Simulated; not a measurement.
# Foreign atoms in AlN: formation energies and levels

Foreign atoms in AlN (P6₃mc): Fe on an Al site (Fe_Al); Ag on an Al site (Ag_Al); Zn on an Al site (Zn_Al); Ge on an Al site (Ge_Al); Ca on an Al site (Ca_Al); Lu on an Al site (Lu_Al). All were run with r²SCAN. Each line is the lowest formation energy of one defect, its slope the charge, its dots the transition levels. Chemical potentials are those of the pure elements.

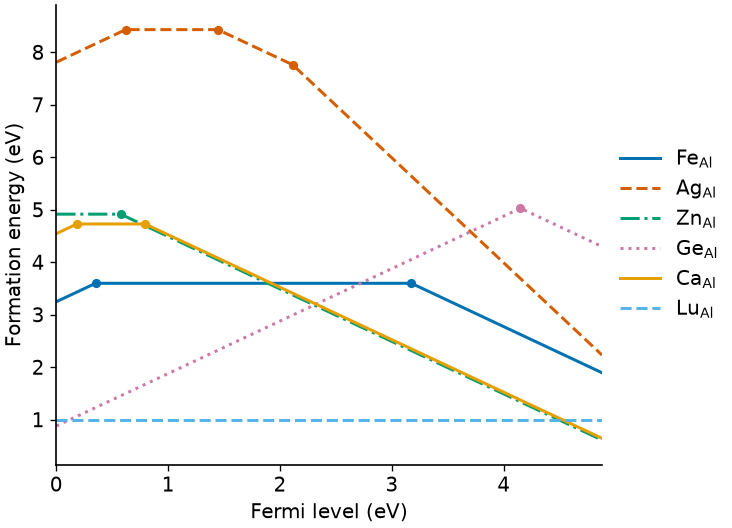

Zn_Al is an acceptor with its level in the gap, 0.57 eV above the valence edge. Fe_Al, Ag_Al and Ge_Al can act either way, depending on the Fermi level.

| defect | charge states | transition levels above the valence edge (eV) |
| --- | --- | --- |
| Fe_Al | +1 to −1 | +1/0 at 0.35 and 0/−1 at 3.17 |
| Ag_Al | +1 to −2 | +1/0 at 0.62, 0/−1 at 1.44 and −1/−2 at 2.11 |
| Zn_Al | 0 to −1 | 0/−1 at 0.57 |
| Ge_Al | +1 to −1 | +1/−1 at 4.15 |
| Ca_Al | +1 to −1 | +1/0 at 0.18 and 0/−1 at 0.79 |
| Lu_Al | 0 to −1 | none, 0 throughout |

Charged states carry finite-size corrections of up to 0.50 eV. Levels within about 0.2 eV of a band edge can't be told from shallow ones in a cell of 72 atoms. The gap is 4.88 eV in r²SCAN, as a rule still less than the measured one. Compounds of the foreign elements can set lower chemical potentials, which raises each defect's energy by an amount of its own and leaves its levels alone; so compare slopes and levels rather than heights.

Values given without a source come from calculations.

Wall times in the study that this comes from, which may hold more runs than are used here, on shared hosts:

| run | level | formula | atoms | charge | k-mesh | cutoff | hardware | runs | wall time |
| --- | --- | --- | --- | --- | --- | --- | --- | --- | --- |
| relaxation of atoms | r2SCAN | various | 72 | -2 to +1 | 1×1×1 | 500 eV | 4 threads of Arm Neoverse V1 | 10 | 26 s to 4.7 min each |
| relaxation of atoms | r2SCAN, spin-polarised | various | 72 | -1 to +1 | 1×1×1 | 500 eV | 4 threads of Arm Neoverse V1 | 14 | 3.4 to 14 min each |
| relaxation of atoms and bands | r2SCAN | AlN | 8 | 0 | 3×3×1 | 500 eV | 4 threads of Arm Neoverse V1 | 4 | 11 to 13 s each |
| SCF, from a saved state | r2SCAN | various | 72 | -2 to +1 | 2×2×2 | 500 eV | 4 threads of Arm Neoverse V1 | 12 | 77 s to 2 min each |
| SCF, from a saved state | r2SCAN, spin-polarised | Al35FeN36; Al35ZnN36; Al35GeN36 | 72 | 0 | 2×2×2 | 500 eV | 4 threads of Arm Neoverse V1 | 11 | 3.2 to 15 min each |
| SCF and fields at the nuclei, from a saved state | r2SCAN, spin-polarised | various | 72 | -1 to +1 | 2×2×2 | 500 eV | 4 threads of Arm Neoverse V1 | 14 | 3.2 to 6.4 min each |
| SCF and bands | r2SCAN | AlN | 8 | 0 | 6×6×2 | 500 eV | 4 threads of Arm Neoverse V1 | 4 | 7.3 to 8.4 s each |
| place-levels (post-processing) | r2SCAN | various | 72 | 0 | – | – | 4 threads of Arm Neoverse V1 | 4 | 0.37 to 1.1 s each |
| cell relaxation | r2SCAN | AlN | 4 | 0 | 10×10×6 | 500 eV | 4 threads of Arm Neoverse V1 | 1 | 6.7 s |
| SCF | r2SCAN | AlN | 4 to 72 | 0 | 1×1×1 to 10×10×6 | 500 eV | 4 threads of Arm Neoverse V1 | 2 | 1.6 to 10 s each |
| relaxation of atoms | r2SCAN | CaAl35N36 | 72 | -1 to +1 | 1×1×1 | 500 eV | 4 threads of Intel Xeon Platinum 8259CL at 2.50GHz (Skylake/Cascade Lake) | 2 | 2.3 to 4.8 min each |
| relaxation of atoms | r2SCAN, spin-polarised | CaAl35N36 | 72 | 0 to +1 | 1×1×1 | 500 eV | 4 threads of Intel Xeon Platinum 8259CL at 2.50GHz (Skylake/Cascade Lake) | 2 | 7.9 to 9.9 min each |
| relaxation of atoms and bands | r2SCAN | AlN | 8 | 0 | 3×3×1 | 500 eV | 4 threads of Intel Xeon Platinum 8259CL at 2.50GHz (Skylake/Cascade Lake) | 1 | 11 s |
| SCF, from a saved state | r2SCAN | CaAl35N36 | 72 | -1 to +1 | 2×2×2 | 500 eV | 4 threads of Intel Xeon Platinum 8259CL at 2.50GHz (Skylake/Cascade Lake) | 2 | 58 s to 1.7 min each |
| SCF, from a saved state | r2SCAN, spin-polarised | CaAl35N36 | 72 | 0 | 2×2×2 | 500 eV | 4 threads of Intel Xeon Platinum 8259CL at 2.50GHz (Skylake/Cascade Lake) | 3 | 4 to 5.2 min each |
| SCF and fields at the nuclei, from a saved state | r2SCAN, spin-polarised | CaAl35N36 | 72 | 0 to +1 | 2×2×2 | 500 eV | 4 threads of Intel Xeon Platinum 8259CL at 2.50GHz (Skylake/Cascade Lake) | 2 | 3.3 to 4.3 min each |
| SCF and bands | r2SCAN | AlN | 8 | 0 | 6×6×2 | 500 eV | 4 threads of Intel Xeon Platinum 8259CL at 2.50GHz (Skylake/Cascade Lake) | 1 | 9.9 s |
| place-levels (post-processing) | r2SCAN | CaAl35N36 | 72 | 0 | – | – | 4 threads of Intel Xeon Platinum 8259CL at 2.50GHz (Skylake/Cascade Lake) | 1 | 0.89 s |
| relaxation of atoms | r2SCAN, spin-polarised | LuAl35N36 | 72 | -1 to +1 | 1×1×1 | 500 eV | 4 threads of Arm Neoverse V2 | 2 | 4.7 to 5.6 min each |
| relaxation of atoms | r2SCAN | LuAl35N36 | 72 | 0 | 1×1×1 | 500 eV | 4 threads of Arm Neoverse V2 | 1 | 1.7 min |
| relaxation of atoms and bands | r2SCAN | AlN | 8 | 0 | 3×3×1 | 500 eV | 4 threads of Arm Neoverse V2 | 1 | 8.8 s |
| SCF and fields at the nuclei, from a saved state | r2SCAN, spin-polarised | LuAl35N36 | 72 | -1 to +1 | 2×2×2 | 500 eV | 4 threads of Arm Neoverse V2 | 2 | 3 to 3.3 min each |
| SCF, from a saved state | r2SCAN | LuAl35N36 | 72 | 0 | 2×2×2 | 500 eV | 4 threads of Arm Neoverse V2 | 3 | 64 to 69 s each |
| SCF and bands | r2SCAN | AlN | 8 | 0 | 6×6×2 | 500 eV | 4 threads of Arm Neoverse V2 | 1 | 6.2 s |
| place-levels (post-processing) | r2SCAN | LuAl35N36 | 72 | 0 | – | – | 4 threads of Arm Neoverse V2 | 1 | 0.3 s |

Each time is that of one step. Some steps read the files of earlier runs, which need not all be listed here.
